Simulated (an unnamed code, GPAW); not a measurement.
## SnS2 (model structure) sheet: optical absorption

A sheet has no bulk dielectric constant, so the results for SnS2 (model structure) are given per area. The cell was made here by substitution or stacking, whether or not such a phase is known. The cell is first relaxed with the unnamed code.

Program: GPAW 26.7.0. Level of theory: DFT, revPBE, plane-wave PAW (GPAW data sets), scalar-relativistic, RPA, optical limit. Results are calculated unless marked as measured.

## (1) The structure

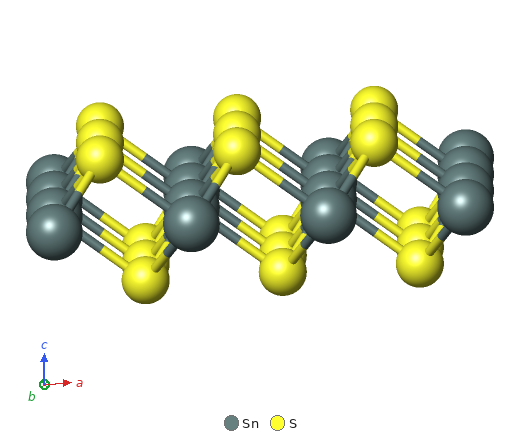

Start, viewed nearly edge on; tin teal, sulfur yellow. 3×3×1 cells are drawn. Some periodic images of atoms are drawn too.

The cell holds 3 atoms: 1 Sn and 2 S. Its edges and angles: a = 3.250 Å, b = 3.250 Å, c = 29.124 Å, α = 90.0°, β = 90.0°, γ = 60.0°. All Ti replaced by Sn in a single layer of TiS2. Vacuum lies along c. The height across the vacuum is the one that the program set for its solve, not the one typed.

## (2) Relaxation

Spectra hang on bond lengths, so the cell is first brought to its minimum.

This step: DFT, revPBE, plane-wave PAW, default files, scalar-relativistic, relaxation (unnamed code).

input.yaml reads:

```yaml
crystal:
  lattice:
    - [3.2495790514, -8.0e-10, 0.0]
    - [1.62491352, 2.8141464184, 0.0]
    - [0.0, 0.0, 18.80506101]
  atoms:
    - { symbol: Sn, position: [0.0, 0.0, 0.5000806] }
    - { symbol: S, position: [0.33278501, 0.33278501, 0.57077285] }
    - { symbol: S, position: [0.66604039, 0.66604039, 0.42922715] }
  periodic: [true, true, false]
kpoints:
  mp_grid: { grid: [8, 8, 1] }
scf:
  occupations: { method: fermi_dirac, width: 0.05 }
hamiltonian:
  xc: revpbe
output:
  forces: true
  stress: true
relax:
  f_tol: 0.02
  max_steps: 50
  cell: {}
```

Launch:

```bash
$ dft run input.yaml --threads 1 --pin off --max-ram 4096MiB --backend cpu --events-out ev --progress --plain --runs-dir out
```

Numbers of over 12 decimals in the logs are rounded to 6 here.

Output:

```text
Warning: crystal.periodic: the lattice vector that does not repeat stood 0.000° off the slab's normal, 18.805 Å along it as the deck builds it. The run solves the slab on a vector along the normal, 29.124 Å long, with every atom where it was (on the deck's vector they left 16.14 Å outside them, and the widest stretch free of ions among them is 1.33 Å). A fractional position that the run reports is one of the run's ce [...]
crystal.periodic: the lattice vector that does not repeat stood 0.000° off the slab's normal, 18.805 Å along it as the deck builds it. The run solves the slab on a vector along the normal, 29.124 Å long, with every atom where it was (on the deck's vector they left 16.14 Å outside them, and the widest stretch free of ions among them is 1.33 Å). A fractional position that the run reports is one of the run's cell, which [...]
Engine: dft, aarch64-unknown-linux-gnu
Pseudopotentials: kind: paw
Pseudopotential: Sn, paw, valence charge 14, recommended cutoff 420 eV (normal), Sn.paw
Pseudopotential: S, paw, valence charge 6, recommended cutoff 420 eV (normal), S.paw
Functional definition: revPBE
  parameter kappa = 1.245
  parameter beta = 0.066725
  exchange = pbe_x(kappa = kappa, mu = beta*pi^2/3)
  correlation = pbe_c(beta = beta)
Crystal: 3 atoms, lattice volume = 266.329 Å³
Basis set: ecut = 420 eV, 5317 PW (Γ), exchange–correlation on 48×48×400 points (8 copies of the dense FFT grid, shifted against one another)
Bands: 17, of which v1, the nominal top of the filled ones, is band 13 counted from 1 (12 counted from 0)
Symmetry: 2 space group operations
Space group: Cm (ITA 8), of the structure as read, at distance tolerance 6.4e-5 Å
k-points: 21 of 64 (time reversal used)
Non-local potential: Sn, projectors of the file, l = 0: 2, l = 1: 2, l = 2: 2, l = 3: 2
Non-local potential: S, projectors of the file, l = 0: 2, l = 1: 2, l = 2: 2
PAW form: soft (Blöchl's): semilocal exchange-correlation on the pseudo side does not see the compensation charge
PAW frozen core: Sn, regenerated for the run's functional, and the local potential with it (the file was generated under x = pbe(κ = 0.804, μ = 0.219515), c = pbe(β = 0.066725))
PAW frozen core: S, regenerated for the run's functional, and the local potential with it (the file was generated under x = pbe(κ = 0.804, μ = 0.219515), c = pbe(β = 0.066725))
PAW one-centre angular grid: Sn, 590 points (default); XC on 64 Gauss nodes
PAW one-centre angular grid: S, 110 points (default); XC on 64 Gauss nodes
Initial density: superposition of atomic densities (neutral atoms: chi_scale 0, normalization atom), corrected by the library's trained network
Initial wavefunctions: pseudopotential atomic-orbital guess
Functional: x = revpbe(κ = 1.245, μ = 0.219515), c = pbe(β = 0.066725)
SCF iter   1: F=—  HF=-7837.416289 eV  |F-HF|=—  |Δ(HF+E_count)|=         —  Δρ=1.46e-3  dr2=4.06e-3  ethr=1.77e-3  ⟨swp⟩=17.6  Hψ=4253  notcnv=0
preconditioner: auto → none  [insulator: Δε(μ)=2.123 eV  Ē_g=17.525 eV  σ=0.050 eV  W_gap=1.00  n_scr=16 (ndim 8)  ℏωp=11.6 eV  f_vac=0.775  D(μ)=0.00/eV (n_scr^D=0)  ε∞_Penn≈1.4]
SCF iter   2: F=—  HF=-7837.412877 eV  |F-HF|=—  |Δ(HF+E_count)|=   3.41e-3  Δρ=6.06e-4  dr2=8.63e-4  ethr=1.56e-5  ⟨swp⟩=3.9  Hψ=1337  notcnv=0
SCF iter   3: F=—  HF=-7837.414116 eV  |F-HF|=—  |Δ(HF+E_count)|=   1.24e-3  Δρ=2.84e-4  dr2=2.45e-4  ethr=3.32e-6  ⟨swp⟩=3.8  Hψ=860  notcnv=0
SCF iter   4: F=—  HF=-7837.414912 eV  |F-HF|=—  |Δ(HF+E_count)|=   7.96e-4  Δρ=1.51e-4  dr2=4.10e-4  ethr=9.42e-7  ⟨swp⟩=4.8  Hψ=1023  notcnv=0
SCF iter   5: F=—  HF=-7837.414914 eV  |F-HF|=—  |Δ(HF+E_count)|=   1.99e-6  Δρ=7.19e-5  dr2=1.06e-4  ethr=9.42e-7  ⟨swp⟩=3.9  Hψ=779  notcnv=0
SCF iter   6: F=—  HF=-7837.414912 eV  |F-HF|=—  |Δ(HF+E_count)|=   1.47e-6  Δρ=3.48e-5  dr2=4.62e-6  ethr=4.09e-7  ⟨swp⟩=3.0  Hψ=551  notcnv=0
SCF iter   7: F=—  HF=-7837.414772 eV  |F-HF|=—  |Δ(HF+E_count)|=   1.41e-4  Δρ=1.57e-5  dr2=7.77e-7  ethr=1.78e-8  ⟨swp⟩=3.3  Hψ=915  notcnv=0
SCF iter   8: F=—  HF=-7837.414771 eV  |F-HF|=—  |Δ(HF+E_count)|=   4.61e-8  Δρ=9.13e-6  dr2=2.66e-7  ethr=2.99e-9  ⟨swp⟩=2.7  Hψ=699  notcnv=0
SCF iter   9: F=-7837.414771 eV  HF=-7837.414771 eV  |F-HF|=4.35e-9  |Δ(HF+E_count)|=   7.17e-8  Δρ=7.46e-7  dr2=2.73e-9  ethr=3.85e-10  ⟨swp⟩=8.2  Hψ=2006  notcnv=0
SCF 1 converged in 9 iterations: F = -7837.414771 eV  dr2 = 2.73e-9
  greatest PAW one-centre occupation: 0.994 electrons in one spin orbital (limit 2), on the Sn atom at site 0 (counted from 0), in its partial waves of l = 2
relax step   1: F+E_penalty+E_count = -7837.41477140 eV  Δ(F+E_penalty+E_count) = +0.000e0 eV  max|allowed force component| = 6.243e0 eV/Å  Δτ_max = 0.0000 Å  P = +36.714 N/m  Ω = 266.329 Å³  fix = [c, alpha, beta]  reactions: c +0.000 N/m; alpha +0.000, beta +0.000 N/m/rad  (9 SCF iters, dr2 threshold 1.00e-7 eV, accepted)
Crystal: 3 atoms, lattice volume = 278.705 Å³
Basis set: ecut = 420 eV, 5533 PW (Γ), exchange–correlation on 48×48×400 points (8 copies of the dense FFT grid, shifted against one another)
Initial density: handed on by an earlier stage of this run
Initial wavefunctions: those handed on with the density
iter 1 solved again at ethr=7.98e-4 eV; its pass at ethr=3.10e-3 eV (dr2=2.08e-1 eV) is discarded
SCF iter   1: F=—  HF=-7839.577843 eV  |F-HF|=—  |Δ(HF+E_count)|=         —  Δρ=6.58e-3  dr2=2.08e-1  ethr=7.98e-4  ⟨swp⟩=1.8  Hψ=3653  notcnv=0
preconditioner: auto → none  [insulator: Δε(μ)=1.462 eV  Ē_g=16.588 eV  σ=0.050 eV  W_gap=1.00  n_scr=16 (ndim 8)  ℏωp=11.3 eV  f_vac=0.762  D(μ)=0.00/eV (n_scr^D=0)  ε∞_Penn≈1.5]
SCF iter   2: F=—  HF=-7839.547003 eV  |F-HF|=—  |Δ(HF+E_count)|=   3.08e-2  Δρ=3.18e-3  dr2=9.76e-2  ethr=7.98e-4  ⟨swp⟩=5.0  Hψ=856  notcnv=0
SCF iter   3: F=—  HF=-7839.526021 eV  |F-HF|=—  |Δ(HF+E_count)|=   2.10e-2  Δρ=1.84e-3  dr2=1.08e-2  ethr=3.76e-4  ⟨swp⟩=3.7  Hψ=741  notcnv=0
SCF iter   4: F=—  HF=-7839.526170 eV  |F-HF|=—  |Δ(HF+E_count)|=   1.49e-4  Δρ=9.10e-4  dr2=1.32e-2  ethr=4.15e-5  ⟨swp⟩=3.5  Hψ=836  notcnv=0
SCF iter   5: F=—  HF=-7839.524864 eV  |F-HF|=—  |Δ(HF+E_count)|=   1.31e-3  Δρ=5.09e-4  dr2=1.09e-3  ethr=4.15e-5  ⟨swp⟩=3.1  Hψ=534  notcnv=0
SCF iter   6: F=—  HF=-7839.524926 eV  |F-HF|=—  |Δ(HF+E_count)|=   6.18e-5  Δρ=1.77e-4  dr2=1.28e-4  ethr=4.21e-6  ⟨swp⟩=2.8  Hψ=569  notcnv=0
SCF iter   7: F=—  HF=-7839.524903 eV  |F-HF|=—  |Δ(HF+E_count)|=   2.30e-5  Δρ=4.89e-5  dr2=1.21e-5  ethr=4.93e-7  ⟨swp⟩=3.6  Hψ=776  notcnv=0
SCF iter   8: F=—  HF=-7839.524902 eV  |F-HF|=—  |Δ(HF+E_count)|=   9.54e-7  Δρ=1.97e-5  dr2=2.57e-6  ethr=4.66e-8  ⟨swp⟩=2.8  Hψ=685  notcnv=0
[...]
SCF iter   4: F=—  HF=-7840.265387 eV  |F-HF|=—  |Δ(HF+E_count)|=   5.71e-4  Δρ=2.57e-4  dr2=5.49e-4  ethr=1.23e-5  ⟨swp⟩=2.7  Hψ=540  notcnv=0
SCF iter   5: F=—  HF=-7840.265524 eV  |F-HF|=—  |Δ(HF+E_count)|=   1.37e-4  Δρ=2.34e-4  dr2=1.35e-3  ethr=2.11e-6  ⟨swp⟩=3.6  Hψ=674  notcnv=0  recentre
SCF iter   6: F=—  HF=-7840.265388 eV  |F-HF|=—  |Δ(HF+E_count)|=   1.36e-4  Δρ=8.04e-5  dr2=2.41e-5  ethr=2.11e-6  ⟨swp⟩=2.1  Hψ=447  notcnv=0
SCF iter   7: F=—  HF=-7840.265336 eV  |F-HF|=—  |Δ(HF+E_count)|=   5.21e-5  Δρ=2.13e-5  dr2=2.12e-6  ethr=9.25e-8  ⟨swp⟩=4.0  Hψ=867  notcnv=0
SCF iter   8: F=-7840.265336 eV  HF=-7840.265336 eV  |F-HF|=9.54e-8  |Δ(HF+E_count)|=   1.84e-7  Δρ=5.98e-6  dr2=8.72e-8  ethr=1.15e-9  ⟨swp⟩=5.7  Hψ=2119  notcnv=0
SCF 3 converged in 8 iterations: F = -7840.265336 eV  dr2 = 8.72e-8
relax step   3: F+E_penalty+E_count = -7840.26533627 eV  Δ(F+E_penalty+E_count) = -7.404e-1 eV  max|allowed force component| = 7.219e-1 eV/Å  Δτ_max = 0.0197 Å  P = +8.876 N/m  Ω = 306.314 Å³  energy of the carried Pulay correction = -6.662e-3 eV  fix = [c, alpha, beta]  reactions: c +0.000 N/m; alpha -0.000, beta -0.000 N/m/rad  (8 SCF iters, dr2 threshold 3.00e-7 eV, accepted)
[...]
relax step   4: F+E_penalty+E_count = -7840.57901863 eV  Δ(F+E_penalty+E_count) = -3.137e-1 eV  max|allowed force component| = 1.881e-1 eV/Å  Δτ_max = 0.0146 Å  P = +2.422 N/m  Ω = 334.786 Å³  energy of the carried Pulay correction = -1.087e-2 eV  fix = [c, alpha, beta]  reactions: c +0.000 N/m; alpha +0.000, beta +0.000 N/m/rad  (8 SCF iters, dr2 threshold 3.00e-7 eV, accepted)
[...]
relax step   5: F+E_penalty+E_count = -7840.61172703 eV  Δ(F+E_penalty+E_count) = -3.271e-2 eV  max|allowed force component| = 3.688e-2 eV/Å  Δτ_max = 0.0078 Å  P = +0.454 N/m  Ω = 346.724 Å³  energy of the carried Pulay correction = -1.252e-2 eV  fix = [c, alpha, beta]  reactions: c +0.000 N/m; alpha +0.000, beta +0.000 N/m/rad  (7 SCF iters, dr2 threshold 3.00e-7 eV, accepted)
[...]
relax step   6: F+E_penalty+E_count = -7840.61272475 eV  Δ(F+E_penalty+E_count) = -9.977e-4 eV  max|allowed force component| = 2.292e-3 eV/Å  Δτ_max = 0.0015 Å  P = +0.003 N/m  Ω = 349.703 Å³  energy of the carried Pulay correction = -1.292e-2 eV  fix = [c, alpha, beta]  reactions: c +0.000 N/m; alpha +0.000, beta +0.000 N/m/rad  (6 SCF iters, dr2 threshold 3.00e-7 eV, accepted)
[...]
relax step   7: F+E_penalty+E_count = -7840.62609005 eV  Δ(F+E_penalty+E_count) = -1.337e-2 eV  max|allowed force component| = 9.440e-3 eV/Å  Δτ_max = 0.0000 Å  P = +0.115 N/m  Ω = 349.703 Å³  fix = [c, alpha, beta]  reactions: c +0.000 N/m; alpha +0.000, beta +0.000 N/m/rad  stress off target by 1.15e-1 N/m on what of the cell is left free  SCF on the basis re-selected at this cell (its energy is not comparable with the rows above)  (8 SCF iters)
[...]
relax step   8: F+E_penalty+E_count = -7840.62612639 eV  Δ(F+E_penalty+E_count) = -3.634e-5 eV  max|allowed force component| = 2.406e-2 eV/Å  Δτ_max = 0.0056 Å  P = +0.023 N/m  Ω = 350.941 Å³  energy of the carried Pulay correction = -6.464e-5 eV  fix = [c, alpha, beta]  reactions: c +0.000 N/m; alpha +0.000, beta +0.000 N/m/rad  (7 SCF iters, dr2 threshold 2.06e-8 eV, accepted)
[...]
relax step   9: F+E_penalty+E_count = -7840.62619369 eV  Δ(F+E_penalty+E_count) = -6.731e-5 eV  max|allowed force component| = 3.156e-4 eV/Å  Δτ_max = 0.0026 Å  P = -0.001 N/m  Ω = 350.813 Å³  energy of the carried Pulay correction = -5.794e-5 eV  fix = [c, alpha, beta]  reactions: c -0.000 N/m; alpha -0.000, beta -0.000 N/m/rad  (6 SCF iters, dr2 threshold 3.62e-8 eV, accepted)
iter 1 solved again at ethr=1.06e-6 eV; its pass at ethr=3.10e-3 eV (dr2=2.75e-4 eV) is discarded
SCF iter   1: F=—  HF=-7840.626311 eV  |F-HF|=—  |Δ(HF+E_count)|=         —  Δρ=2.79e-6  dr2=1.05e-8  ethr=1.06e-6  ⟨swp⟩=4.5  Hψ=4825  notcnv=0
eigensolver tolerance schedule: the retry pair's looser diagonalisation over-reported the residual by 26227.10 of it (diagonalisation noise at an unbounded share of the residual, at the tolerance the schedule requests for it); recorded, not acted on — ethr = c·dr2/N_el stays at c = 1.0e-1
SCF iter   2: F=—  HF=-7840.626260 eV  |F-HF|=—  |Δ(HF+E_count)|=   5.13e-5  Δρ=1.56e-6  dr2=1.59e-8  ethr=4.03e-11  ⟨swp⟩=6.1  Hψ=1456  notcnv=0
SCF iter   3: F=—  HF=-7840.626260 eV  |F-HF|=—  |Δ(HF+E_count)|=   1.49e-7  Δρ=1.14e-6  dr2=1.27e-8  ethr=4.03e-11  ⟨swp⟩=2.3  Hψ=478  notcnv=0
SCF iter   4: F=—  HF=-7840.626260 eV  |F-HF|=—  |Δ(HF+E_count)|=   1.29e-7  Δρ=7.77e-7  dr2=6.84e-10  ethr=4.03e-11  ⟨swp⟩=1.9  Hψ=379  notcnv=0
SCF iter   5: F=—  HF=-7840.626260 eV  |F-HF|=—  |Δ(HF+E_count)|=   2.23e-7  Δρ=3.87e-7  dr2=1.85e-10  ethr=2.63e-12  ⟨swp⟩=3.2  Hψ=745  notcnv=0
SCF iter   6: F=-7840.626261 eV  HF=-7840.626261 eV  |F-HF|=1.75e-8  |Δ(HF+E_count)|=   1.34e-7  Δρ=9.16e-8  dr2=1.66e-11  ethr=1.00e-12  ⟨swp⟩=7.8  Hψ=2504  notcnv=0
SCF 10 converged in 6 iterations: F = -7840.626261 eV  dr2 = 1.66e-11
relax step  10: F+E_penalty+E_count = -7840.62626064 eV  Δ(F+E_penalty+E_count) = -6.695e-5 eV  max|allowed force component| = 3.013e-4 eV/Å  Δτ_max = 0.0000 Å  P = -0.001 N/m  Ω = 350.813 Å³  fix = [c, alpha, beta]  reactions: c -0.000 N/m; alpha -0.000, beta -0.000 N/m/rad  stress off target by 1.27e-3 N/m on what of the cell is left free  SCF on the basis re-selected at this cell (its energy is not comparable with the rows above)  (6 SCF iters)
basis re-selected at this cell: Δ(F+E_penalty+E_count) = -6.695e-5 eV, ΔP = -0.000 N/m vs the last step (what re-selecting the basis moved, of the pressure what is left beyond the Pulay correction that the steps carried, after the strain that the cell walked since its last selection, with what the two solves' SCF thresholds leave and, on support functions, any second-order correction that the steps lacked; it is no m [...]
SCF converged after 6 iterations
Free energy (F): -7840.626261 eV
Harris-Foulkes:  -7840.626261 eV  (|F-HF|=1.75e-8)
Internal energy: -7840.626261 eV  (E = F + TS)
E sigma→0 (E₀):  -7840.626261 eV
Entropy (-TS):   -0.000000 eV (-0.000 meV/atom)
Fermi energy:    -5.958111 eV
--- Per-component energies (eV) ---
  E_band       = -456.810813
  E_kinetic    = 397.996892
  E_local      = -31510.431274  (includes V_loc(G=0)·N_el)
  E_nonlocal   = 25.643964
  E_hartree    = 15635.584649
  E_xc         = -574.506949
  E_vxc        = -266.752430  (∫ρ·V_xc dr)
  E_paw        = -5353.570405  (= ΣΔE_a)
  E_vpaw       = -374.437257  (= ΣTr[D̂ρ^β])
  E_aug_tail   = 0.000003  (compensation charges beyond the density's cutoff)
  E_ewald      = 13538.692870
  E_core_change = -0.036011  (= ΣΔE_core)
  E_smearing   = -0.000000  (= −TS)
  E_closure    = 0.000000  (closes the sum)
  Σ components = -7840.626261   (vs F -7840.626261, Δ=0.00e0)
--- Forces (eV/Å), atoms counted from 1 ---
  atom   1  Sn    -0.00000945    -0.00000545    -0.00001696
  atom   2  S      0.00000432     0.00000249     0.00030123
  atom   3  S      0.00000517     0.00000298    -0.00028462
  max |Σ_I F_I| component: 3.50e-7 eV/Å
--- 2D stress c σ (N/m, compression-positive) ---
       -0.001264       0.000005       0.000000
        0.000005      -0.001269      -0.000000
        0.000000      -0.000000      -0.000000
  P = ½ c Tr σ = -0.0013 N/m
--- Relaxed structure (8 steps of the walk, 8 accepted, 2 SCFs on fresh bases) ---
  F+E_penalty+E_count = -7840.62626064 eV   max|allowed force component| = 3.013e-4 eV/Å   (the final SCF, on the basis selected at the relaxed cell)
  cell:  # Å, volume = 350.8132 Å³
    - [3.729499, -8.250810435998053e-5, 0]
    - [1.864820, 3.229800, 0]
    - [0, 0, 29.123551]
  atoms:
    - { symbol: Sn, position: [-0.000391326, -0.000391326, 0.322867] }
    - { symbol: S, position: [0.332942, 0.332942, 0.373661] }
    - { symbol: S, position: [0.666275, 0.666275, 0.272074] }
```

Wall time 97 s (1 thread of Arm Neoverse V1, shared host); peak memory 0.48 GiB.

With the open boundary the program solves in a cell lengthened to 29.1 Å along the normal; volumes below are of that cell.

Relaxation path:

```csv
step,energy less that of the first step (eV),largest force component (eV/Å),volume (Å³)
1,0.0000,6.2426,266.33
2,-2.1101,1.3819,278.70
3,-2.8506,0.7219,306.31
4,-3.1642,0.1881,334.79
5,-3.1970,0.0369,346.72
6,-3.1980,0.0023,349.70
7*,-3.2113,0.0094,349.70
8,-3.2114,0.0241,350.94
9,-3.2114,0.0003,350.81
10*,-3.2115,0.0003,350.81
```

Relaxation steps marked * repeat the geometry before them on a plane-wave basis chosen anew for their cell, so energy and pressure can jump there.

The run keeps the 2 symmetry operations that it works with, so distortions that break them were not tested.

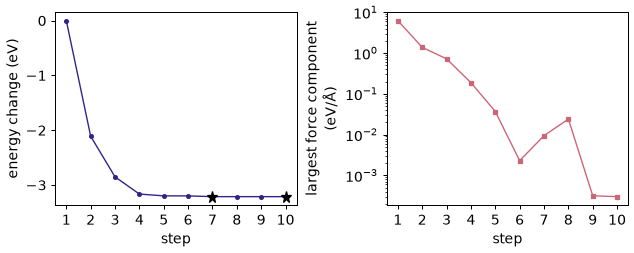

Energy and largest force along the relaxation. Stars mark steps on a basis chosen anew.

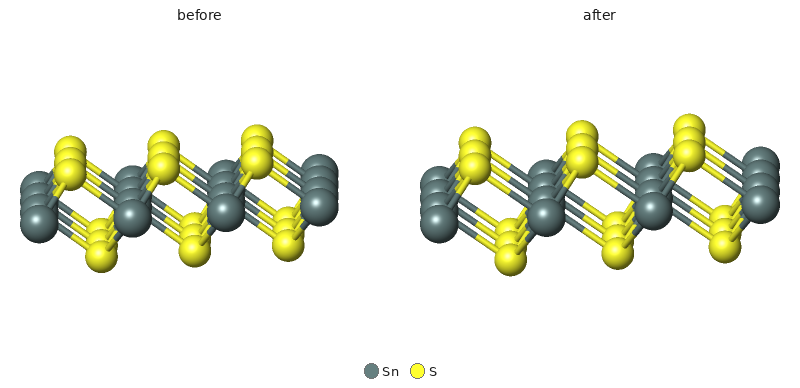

The structure before and after the relaxation, drawn at the same scale.

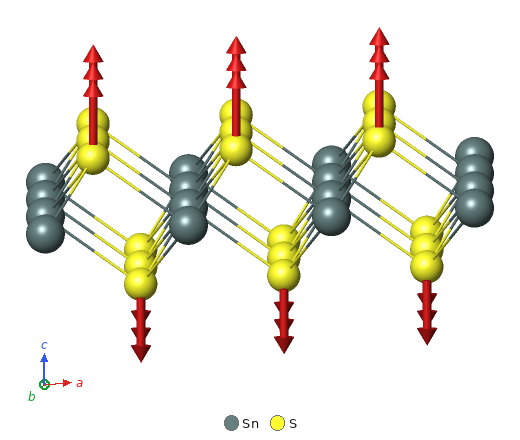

Displacements in the relaxation, exaggerated, measured against the changing cell; the longest in the cell stands for 0.15 Å. 3×3×1 cells are drawn. Some periodic images of atoms are drawn too.

```csv
cell as run,before,after,change
a (Å),3.250,3.729,+14.8 %
b (Å),3.250,3.729,+14.8 %
```

The atoms that moved most (Å, along periodic axes as changes of fractional coordinates times the final cell, across vacuum about the mean position):

```csv
atom,dx,dy,dz,length
S2,0.001,0.001,0.149,0.149
S3,0.001,0.001,-0.148,0.148
```

The relaxed structure:

```cif
data_structure
_symmetry_space_group_name_H-M 'P 1'
_symmetry_Int_Tables_number 1
_cell_length_a 3.7295
_cell_length_b 3.7295
_cell_length_c 29.1236
_cell_angle_alpha 90.000
_cell_angle_beta 90.000
_cell_angle_gamma 60.000
_cell_volume 350.81
loop_
_atom_site_label
_atom_site_type_symbol
_atom_site_fract_x
_atom_site_fract_y
_atom_site_fract_z
_atom_site_occupancy
Sn1 Sn 0.99961 0.99961 0.32287 1
S2 S 0.33294 0.33294 0.37366 1
S3 S 0.66628 0.66628 0.27207 1
```

The relaxation ends with a largest force component of 3.0e-4 eV/Å.

(Part 1 of 2 ends here.)

[Machine, clock and banner lines and Python warnings are left out of the logs.]

[Logs are printed without paths, hosts, clocks, repeated set-up lines and the standing remarks that a program may print on its own settings, such as how far it seeks lower states.]

[Hosts, paths, dates, database ids (printed as entryN), source tags and the programs' standing remarks are cut or masked in the printed files.]
